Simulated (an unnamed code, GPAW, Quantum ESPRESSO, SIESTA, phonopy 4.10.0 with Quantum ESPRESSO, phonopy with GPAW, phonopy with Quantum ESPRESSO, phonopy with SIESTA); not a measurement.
# PbS (Galena): zone-centre modes from displaced atoms

Wanted: relaxed cell and Γ modes of PbS (Galena), from more than one program.

Calculated with Quantum ESPRESSO 7.5; DFT LDA, plane waves, GBRV ultrasoft pseudopotentials (first level).

The database entry behind the starting cell differs from later determinations by our own check (about 0.1 % short), so it need not match the best structure at ambient conditions.

## Step 1: The structure

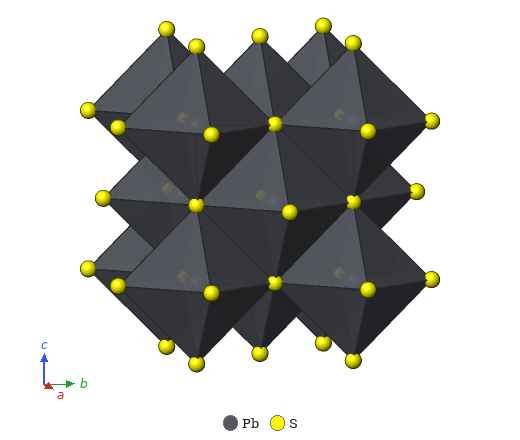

The starting structure, seen slightly off an axis (lead dark grey, sulfur yellow). This picture shows the conventional cell, with its axes. Some periodic images of atoms are drawn too.

## Step 2: A probe with smearing

A cheap run with smearing and empty bands tells whether the crystal has a gap, which sets the smearing width and the k meshes later on.

This step: DFT LDA, scalar-relativistic, plane waves, PAW; PAW set soft_1 (unnamed code).

The input, input.yaml:

```yaml
crystal:
  lattice:
    - [-2.96575, 0.0, 2.96575]
    - [0.0, 2.96575, 2.96575]
    - [-2.96575, 2.96575, 0.0]
  atoms:
    - { symbol: Pb, position: [0.0, 0.0, 0.0] }
    - { symbol: S, position: [0.5, 0.5, 0.5] }
kpoints:
  mp_grid: { grid: [6, 6, 6] }
hamiltonian:
  xc: lda
  pseudopotentials: { kind: paw, paw: { folder: soft_1 }, xc_functional: pbe }
scf:
  occupations: { method: gaussian, width: 0.1 }
output:
  forces: true
  stress: true
  eigenvalues: true
```

On the command line:

```bash
$ dft run input.yaml --threads 2 --pin off --max-ram 5120MiB --backend cpu --events-out ev --progress --plain --runs-dir out
```

Numbers of over 12 decimals in the logs are rounded to 6 here.

Log:

```text
Engine: dft, aarch64-unknown-linux-gnu
Pseudopotentials: kind: paw
Pseudopotential: Pb, paw, valence charge 14, recommended cutoff 420 eV (normal), soft_1/Pb.paw
Pseudopotential: S, paw, valence charge 6, recommended cutoff 420 eV (normal), soft_1/S.paw
Functional definition: SPW92
  exchange = slater_x
  correlation = pw_c
Crystal: 2 atoms, lattice volume = 52.172 Å³
Basis set: ecut = 420 eV, 965 PW (Γ)
Bands: 14, of which v1, the nominal top of the filled ones, is band 10 counted from 1 (9 counted from 0)
Symmetry: 48 space group operations
Space group: Fm-3m (ITA 225), of the structure as read, at distance tolerance 3.7e-5 Å
k-points: 16 of 216
Non-local potential: Pb, projectors of the file, l = 0: 2, l = 1: 2, l = 2: 2, l = 3: 1
Non-local potential: S, projectors of the file, l = 0: 2, l = 1: 2, l = 2: 1
PAW form: soft (Blöchl's): semilocal exchange-correlation on the pseudo side does not see the compensation charge
[...]
E_ewald      = -1513.356403
  E_core_change = 0.075574  (= ΣΔE_core)
  E_smearing   = -0.000499  (= −TS)
  E_closure    = -0.000000  (closes the sum)
  Σ components = -12474.726985   (vs F -12474.726985, Δ=0.00e0)
--- Forces (eV/Å), atoms counted from 1 ---
  atom   1  Pb     0.00000000     0.00000000     0.00000000
  atom   2  S     -0.00000000    -0.00000000    -0.00000000
  max |Σ_I F_I| component: 3.20e-30 eV/Å
--- Stress (GPa, compression-positive) ---
       -2.633136       0.000000      -0.000000
        0.000000      -2.633136       0.000000
       -0.000000       0.000000      -2.633136
  P = ⅓ Tr σ = -2.6331 GPa (-26.331 kbar)
--- Band table (eV; the first three rows and the last of 16) ---
  k-point 0: bands = [... 6 lower, 2.1076, 6.0962, 6.0962, 6.0962, 13.3199, 13.3199, 13.3199, 14.8823]
  k-point 1: bands = [... 6 lower, 1.3699, 6.1718, 6.1718, 6.6210, 11.5280, 12.1413, 12.1413, 14.7867]
  k-point 2: bands = [... 6 lower, 0.0212, 6.3688, 6.3688, 7.4733, 9.5959, 10.6841, 10.6841, 15.4653]
  k-point 15: bands = [... 6 lower, 0.3236, 3.3767, 4.2534, 6.4386, 11.2930, 12.3997, 13.2454, 14.9965]
[key lines of the parts left out:]
SCF converged after 6 iterations
Free energy (F): -12474.726985 eV
Fermi energy:    8.342209 eV
```

Wall time 0.57 s (2 threads of Arm Neoverse V1, shared host); peak memory 0.27 GiB; 0.97 s of CPU time.

Numbers from this step:

```
pressure          : -2.633 GPa
volume per atom   : 26.09 Å³
gap on the k-mesh : 0.2394 eV
```

A gap of 0.24 eV on this mesh is too small to trust, so smearing is kept; the start stands at -2.6 GPa.

## Step 3: The level's own cell, Quantum ESPRESSO LDA

A level has its own equilibrium cell, which is sought here; levels that aren't relaxed below take the first one's cell. Plane waves with GBRV ultrasoft potentials: the basis doesn't move with the atoms and converges with the cutoff.

This step: DFT LDA, plane waves, GBRV ultrasoft pseudopotentials (Quantum ESPRESSO 7.5).

The input, relax.py:

```python
import os
import numpy as np
from ase.io import read, write
from ase.calculators.espresso import Espresso, EspressoProfile
from ase.constraints import FixSymmetry
from ase.optimize import BFGS
from ase.filters import FrechetCellFilter

def calculator(label):
    return Espresso(profile=EspressoProfile(command='mpirun -n 2 pw.x -nk 2', pseudo_dir=os.path.abspath('pseudo')), directory=label,
                    pseudopotentials={'Pb': 'Pb.upf', 'S': 'S.upf'}, kpts=(10, 10, 10),
                    input_data=dict(ecutwfc=54.0, ecutrho=324.0, occupations='smearing', smearing='fd', degauss=0.00735, conv_thr=1e-10,
                                    mixing_beta=0.7, electron_maxstep=200, tprnfor=True, tstress=True))

atoms = read('POSCAR')
atoms.set_constraint(FixSymmetry(atoms, symprec=1e-3))
atoms.calc = calculator('relax')
opt = BFGS(FrechetCellFilter(atoms), trajectory='relax.traj')
if not opt.run(fmax=0.002, steps=80):
    raise RuntimeError('relaxation not converged')
print('cell', atoms.cell.cellpar().round(4), 'volume per atom', round(atoms.get_volume() / len(atoms), 4))
```

The input, POSCAR:

```
Pb S 
 1.0000000000000000
    -2.9657499999999999    0.0000000000000000    2.9657499999999999
     0.0000000000000000    2.9657499999999999    2.9657499999999999
    -2.9657499999999999    2.9657499999999999    0.0000000000000000
 Pb  S  
   1   1
Direct
 -0.0000000000000000  0.0000000000000000 -0.0000000000000000
  0.5000000000000000  0.5000000000000000  0.5000000000000000
```

On the command line:

```bash
$ python relax.py
```

Log:

```text
[clock times left out]
Step          Energy          fmax
BFGS:    0    -2560.557995        0.444600
BFGS:    1    -2560.565622        0.357090
BFGS:    2    -2560.578639        0.019510
BFGS:    3    -2560.578735        0.000755
cell [ 4.1298  4.1298  4.1298 60.     60.     60.    ] volume per atom 24.9033
```

Step by step:

```tsv
step	energy less that of the first step (eV)	volume (Å³)
1	0.0000	52.17
2	-0.0076	51.68
3	-0.0206	49.71
4	-0.0207	49.81
```

```tsv
conventional cell, symmetrised	before	after	change
a (Å)	5.931	5.840	-1.5 %
b (Å)	5.931	5.840	-1.5 %
c (Å)	5.931	5.840	-1.5 %
volume (Å³/atom)	26.09	24.90	-4.5 %
```

The relaxed structure:

```
Pb S
1.0
    -2.92024    0.00000    2.92024
     0.00000    2.92024    2.92024
    -2.92024    2.92024    0.00000
Pb S
1 1
Direct
  0.00000 0.00000 0.00000
  0.50000 0.50000 0.50000
```

Worked out from the results:

```yaml
volume_per_atom: 24.90 Å³
```

The cutoff is raised for this step, since the stress converges more slowly than the forces and a low one would shrink the cell.

## Step 4: Displaced cells, Quantum ESPRESSO LDA (own cell)

At the zone centre all cells move alike, so single atoms of the unit cell are moved, by 0.02 Å along the few directions that symmetry leaves unlike.

The input, forces.py:

```python
import os
import numpy as np
from ase.io import read, write
from ase.calculators.espresso import Espresso, EspressoProfile
from glob import glob

def calculator(label):
    return Espresso(profile=EspressoProfile(command='mpirun -n 2 pw.x -nk 2', pseudo_dir=os.path.abspath('pseudo')), directory=label,
                    pseudopotentials={'Pb': 'Pb.upf', 'S': 'S.upf'}, kpts=(10, 10, 10),
                    input_data=dict(ecutwfc=40.0, ecutrho=240.0, occupations='smearing', smearing='fd', degauss=0.00735, conv_thr=1e-10,
                                    mixing_beta=0.7, electron_maxstep=200, tprnfor=True, tstress=False))

forces = []
for name in sorted(glob('POSCAR-*')):
    atoms = read(name, format='vasp')
    atoms.calc = calculator(name.replace('POSCAR', 'disp'))
    forces.append(atoms.get_forces())
    print(name, 'energy', round(atoms.get_potential_energy(), 6), 'eV  largest force', round(float(abs(forces[-1]).max()), 5), 'eV/A', flush=True)
np.save('forces.npy', np.array(forces))
```

The input, POSCAR:

```
Pb S 
 1.0000000000000000
    -2.9202431000000000    0.0000000000000000    2.9202431000000000
     0.0000000000000000    2.9202431000000004    2.9202431000000004
    -2.9202431000000000    2.9202431000000000    0.0000000000000000
 Pb  S  
   1   1
Direct
 -0.0000000000000000  0.0000000000000000 -0.0000000000000000
  0.4999999999999999  0.5000000000000000  0.5000000000000001
```

The input, displace.py:

```python
import phonopy
from phonopy.interface.calculator import read_crystal_structure, write_supercells_with_displacements

cell, info = read_crystal_structure('POSCAR', interface_mode='vasp')
ph = phonopy.Phonopy(cell, supercell_matrix=[1, 1, 1], primitive_matrix='P')
ph.generate_displacements(distance=0.02)
write_supercells_with_displacements('vasp', ph.supercell, ph.supercells_with_displacements)
ph.save('phonopy_disp.yaml')
print(len(ph.supercells_with_displacements), 'displaced supercells of', len(ph.supercell), 'atoms')
```

On the command line:

```bash
$ python displace.py
$ python forces.py
```

Log:

```text
POSCAR-001 energy -2560.572788 eV  largest force 0.00905 eV/A
POSCAR-002 energy -2560.57268 eV  largest force 0.00907 eV/A
```

The largest force component is 0.0091 eV/Å. The forces are taken at 40 Ry, well under the cutoff of the relaxation, so they carry a larger basis error.

## Step 5: From forces to phonons, Quantum ESPRESSO LDA (own cell)

Forces over shifts give the constants, symmetry fills in the rest, and the drift of the forces is removed so that the acoustic modes vanish at Γ.

The input, phonons.py:

```python
import numpy as np
import phonopy

ph = phonopy.load('phonopy_disp.yaml', produce_fc=False, is_nac=False)
f = np.load('forces.npy')
ph.forces = f - f.mean(axis=1, keepdims=True)
ph.produce_force_constants()
ph.symmetrize_force_constants()
ph.run_qpoints([[0, 0, 0]])
print('THz', np.round(ph.qpoints.frequencies[0], 3))
ph.set_irreps([0, 0, 0], degeneracy_tolerance=0.05)
ph.show_irreps()
```

On the command line:

```bash
$ python phonons.py
```

Log:

```text
THz [-0.     0.     0.     2.375  2.375  2.375]

-------------------------------
  Irreducible representations
-------------------------------
q-point: [0. 0. 0.]
Point group: m-3m
Point group at q-point: m-3m

Original rotation matrices:

     1         2         3         4         5         6
 --------  --------  --------  --------  --------  --------
  1  0  0  -1  0  0   1  1  1  -1 -1 -1   0  1  0   0 -1  0
  0  1  0   0 -1  0   0  0 -1   0  0  1   1  0  0  -1  0  0
  0  0  1   0  0 -1  -1  0  0   1  0  0  -1 -1 -1   1  1  1

     7         8         9        10        11        12
 --------  --------  --------  --------  --------  --------
  0  0 -1   0  0  1   0  0  1   0  0 -1  -1  0  0   1  0  0
  1  1  1  -1 -1 -1  -1 -1 -1   1  1  1   0 -1  0   0  1  0
  0 -1  0   0  1  0   1  0  0  -1  0  0   1  1  1  -1 -1 -1

    13        14        15        16        17        18
 --------  --------  --------  --------  --------  --------
 -1 -1 -1   1  1  1   0 -1  0   0  1  0   0  0  1   0  0 -1
  0  0  1   0  0 -1  -1  0  0   1  0  0   0  1  0   0 -1  0
  0  1  0   0 -1  0   0  0 -1   0  0  1  -1 -1 -1   1  1  1

    19        20        21        22        23        24
 --------  --------  --------  --------  --------  --------
 -1  0  0   1  0  0  -1 -1 -1   1  1  1   0 -1  0   0  1  0
  0  0 -1   0  0  1   1  0  0  -1  0  0   1  1  1  -1 -1 -1
  0 -1  0   0  1  0   0  0  1   0  0 -1  -1  0  0   1  0  0

    25        26        27        28        29        30
 --------  --------  --------  --------  --------  --------
  1  0  0  -1  0  0   1  1  1  -1 -1 -1   0  1  0   0 -1  0
 -1 -1 -1   1  1  1   0 -1  0   0  1  0   0  0  1   0  0 -1
  0  1  0   0 -1  0   0  0 -1   0  0  1   1  0  0  -1  0  0

    31        32        33        34        35        36
 --------  --------  --------  --------  --------  --------
  0  0 -1   0  0  1  -1 -1 -1   1  1  1   0 -1  0   0  1  0
[...]
37        38        39        40        41        42
 --------  --------  --------  --------  --------  --------
[...]
43        44        45        46        47        48
 --------  --------  --------  --------  --------  --------
[...]
Transformation matrix:

-0.500  0.000 -0.500
 0.000  0.500  0.500
 0.500  0.500  0.000

Rotation matrices after transformation matrix:

     E         i        C4        S4       C4^2       sgh
 --------  --------  --------  --------  --------  --------
[...]
C4        S4       C4^2       sgh       C2        sgd
 --------  --------  --------  --------  --------  --------
[...]
C4^2       sgh       C2        sgd       C3        S6
 --------  --------  --------  --------  --------  --------
[...]
C2        sgd       C3        S6        C4        S4
 --------  --------  --------  --------  --------  --------
[...]
C3        S6        C2        sgd       C3        S6
 --------  --------  --------  --------  --------  --------
[...]
C4        S4        C3        S6        C4        S4
 --------  --------  --------  --------  --------  --------
[...]
0  1  0   0 -1  0   0  0  1   0  0 -1   0  0  1   0  0 -1
  1  0  0  -1  0  0   1  0  0  -1  0  0   0 -1  0   0  1  0

    C3        S6        C2        sgd       C3        S6
 --------  --------  --------  --------  --------  --------
  0 -1  0   0  1  0  -1  0  0   1  0  0   0 -1  0   0  1  0
  0  0  1   0  0 -1   0  0  1   0  0 -1   0  0 -1   0  0  1
 -1  0  0   1  0  0   0  1  0   0 -1  0   1  0  0  -1  0  0

    C2        sgd       C3        S6        C4        S4
 --------  --------  --------  --------  --------  --------
 -1  0  0   1  0  0   0  1  0   0 -1  0   1  0  0  -1  0  0
  0  0 -1   0  0  1   0  0 -1   0  0  1   0  0 -1   0  0  1
  0 -1  0   0  1  0  -1  0  0   1  0  0   0  1  0   0 -1  0

Character table:

  1 (  -0.000): T1u
    ( 3,   0.0) ( 3, 180.0) ( 1,   0.0) ( 1, 180.0) ( 1, 180.0) ( 1,   0.0)
    ( 1,   0.0) ( 1, 180.0) ( 1, 180.0) ( 1,   0.0) ( 1, 180.0) ( 1,   0.0)
    ( 1, 180.0) ( 1,   0.0) ( 1, 180.0) ( 1,   0.0) ( 0,   0.0) ( 0,   0.0)
    ( 1, 180.0) ( 1,   0.0) ( 0,   0.0) ( 0,   0.0) ( 1,   0.0) ( 1, 180.0)
    ( 0,   0.0) ( 0,   0.0) ( 1, 180.0) ( 1,   0.0) ( 0,   0.0) ( 0,   0.0)
    ( 1,   0.0) ( 1, 180.0) ( 0,   0.0) ( 0,   0.0) ( 1,   0.0) ( 1, 180.0)
    ( 0,   0.0) ( 0,   0.0) ( 1, 180.0) ( 1,   0.0) ( 0,   0.0) ( 0,   0.0)
    ( 1, 180.0) ( 1,   0.0) ( 0,   0.0) ( 0,   0.0) ( 1,   0.0) ( 1, 180.0)

  4 (   2.375): T1u
    ( 3,   0.0) ( 3, 180.0) ( 1,   0.0) ( 1, 180.0) ( 1, 180.0) ( 1,   0.0)
    ( 1,   0.0) ( 1, 180.0) ( 1, 180.0) ( 1,   0.0) ( 1, 180.0) ( 1,   0.0)
    ( 1, 180.0) ( 1,   0.0) ( 1, 180.0) ( 1,   0.0) ( 0,   0.0) ( 0,   0.0)
    ( 1, 180.0) ( 1,   0.0) ( 0,   0.0) ( 0,   0.0) ( 1,   0.0) ( 1, 180.0)
    ( 0,   0.0) ( 0,   0.0) ( 1, 180.0) ( 1,   0.0) ( 0,   0.0) ( 0,   0.0)
    ( 1,   0.0) ( 1, 180.0) ( 0,   0.0) ( 0,   0.0) ( 1,   0.0) ( 1, 180.0)
    ( 0,   0.0) ( 0,   0.0) ( 1, 180.0) ( 1,   0.0) ( 0,   0.0) ( 0,   0.0)
    ( 1, 180.0) ( 1,   0.0) ( 0,   0.0) ( 0,   0.0) ( 1,   0.0) ( 1, 180.0)
```

Worked out from the results:

- highest optical zone-centre mode (no LO-TO term): 79.21 cm⁻¹
- lowest optical zone-centre mode: 79.21 cm⁻¹

No LO-TO term; unit eigenvectors of the mass-weighted matrix. Modes at Γ, with each element's share of the kinetic energy:

```tsv
mode	frequency (cm⁻¹)	symmetry	Pb %	S %
1	0.0	T1u	87	13
2	0.0	T1u	87	13
3	0.0	T1u	87	13
4	79.2	T1u	13	87
5	79.2	T1u	13	87
6	79.2	T1u	13	87
```

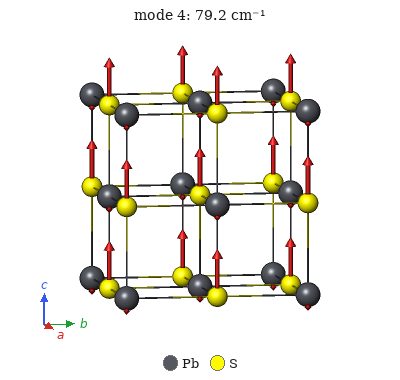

Displacement patterns of mode 4 at Γ; arrows are exaggerated. Some periodic images of atoms are drawn too.

The lowest optical mode at Γ lies at 79 cm⁻¹.

## Step 6: The level's own cell, GPAW LDA

A level has its own equilibrium cell, which is sought here; levels that aren't relaxed below take the first one's cell. Plane waves don't move with the atoms and converge with the cutoff; the PAW setups add fixed atomic parts.

This step: DFT LDA, scalar-relativistic, plane waves, GPAW PAW setups (GPAW 26.7.0).

The input, relax.py:

```python
import os
import numpy as np
from ase.io import read, write
from gpaw import GPAW, PW, FermiDirac
from ase.constraints import FixSymmetry
from ase.optimize import BFGS
from ase.filters import FrechetCellFilter

def calculator(label):
    return GPAW(mode=PW(650), xc='LDA', kpts={'size': (10, 10, 10), 'gamma': True}, occupations=FermiDirac(0.1),
                convergence={'forces': 1e-4, 'density': 1e-7}, maxiter=200, txt=label + '.txt')

atoms = read('POSCAR')
atoms.set_constraint(FixSymmetry(atoms, symprec=1e-3))
atoms.calc = calculator('relax')
opt = BFGS(FrechetCellFilter(atoms), trajectory='relax.traj')
if not opt.run(fmax=0.002, steps=80):
    raise RuntimeError('relaxation not converged')
print('cell', atoms.cell.cellpar().round(4), 'volume per atom', round(atoms.get_volume() / len(atoms), 4))
```

POSCAR is that of step 4.

On the command line:

```bash
$ mpirun -n 2 gpaw python relax.py
```

Log:

```text
[clock times left out]
Step          Energy          fmax
BFGS:    0      -10.260189        0.018513
BFGS:    1      -10.260193        0.014537
BFGS:    2      -10.260193        0.000013
cell [ 4.1273  4.1273  4.1273 60.     60.     60.    ] volume per atom 24.8573
cell [ 4.1273  4.1273  4.1273 60.     60.     60.    ] volume per atom 24.8573
```

Little changed from the start: no atom moved by 0.005 Å and no cell edge by 0.1 %.

Numbers from this step:

* volume per atom: 24.86 Å³

Its volume is 0.2 % below that of the first level. The cutoff is raised for this step, since the stress converges more slowly than the forces and a low one would shrink the cell.

## Step 7: Forces on displaced atoms, GPAW LDA (own cell)

The input, forces.py:

```python
import os
import numpy as np
from ase.io import read, write
from gpaw import GPAW, PW, FermiDirac
from glob import glob
from ase.parallel import parprint, world

def calculator(label):
    return GPAW(mode=PW(500), xc='LDA', kpts={'size': (10, 10, 10), 'gamma': True}, occupations=FermiDirac(0.1),
                convergence={'forces': 1e-4, 'density': 1e-7}, maxiter=200, txt=label + '.txt')

forces = []
for name in sorted(glob('POSCAR-*')):
    atoms = read(name, format='vasp')
    atoms.calc = calculator(name.replace('POSCAR', 'disp'))
    forces.append(atoms.get_forces())
    parprint(name, 'energy', round(atoms.get_potential_energy(), 6), 'eV  largest force', round(float(abs(forces[-1]).max()), 5), 'eV/A', flush=True)
if world.rank == 0:
    np.save('forces.npy', np.array(forces))
```

The input, POSCAR:

```
Pb S 
 1.0000000000000000
    -2.9184454999999985    0.0000000000000000    2.9184454999999985
     0.0000000000000000    2.9184455000000002    2.9184454999999989
    -2.9184454999999985    2.9184454999999998    0.0000000000000000
 Pb  S  
   1   1
Direct
 -0.0000000000000000  0.0000000000000000 -0.0000000000000000
  0.5000000000000000  0.5000000000000000  0.4999999999999999
```

displace.py is that of step 4.

On the command line:

```bash
$ python displace.py
$ mpirun -n 2 gpaw python forces.py
```

Log:

```text
POSCAR-001 energy -10.248894 eV  largest force 0.00827 eV/A
POSCAR-002 energy -10.248894 eV  largest force 0.00827 eV/A
```

Worked out from the results:

- net force left over, by displaced cell: 0, 0 eV/Å

The largest force component is 0.0083 eV/Å.

(Part 1 of 2 ends here.)

[Host names and launcher messages were left out of these logs when they were recorded.]

[Logs are printed without paths, hosts, clocks, repeated set-up lines and the standing remarks that a program may print on its own settings, such as how far it seeks lower states.]

[Hosts, paths, dates, database ids (printed as entryN), source tags and the programs' standing remarks are cut or masked in the printed files.]
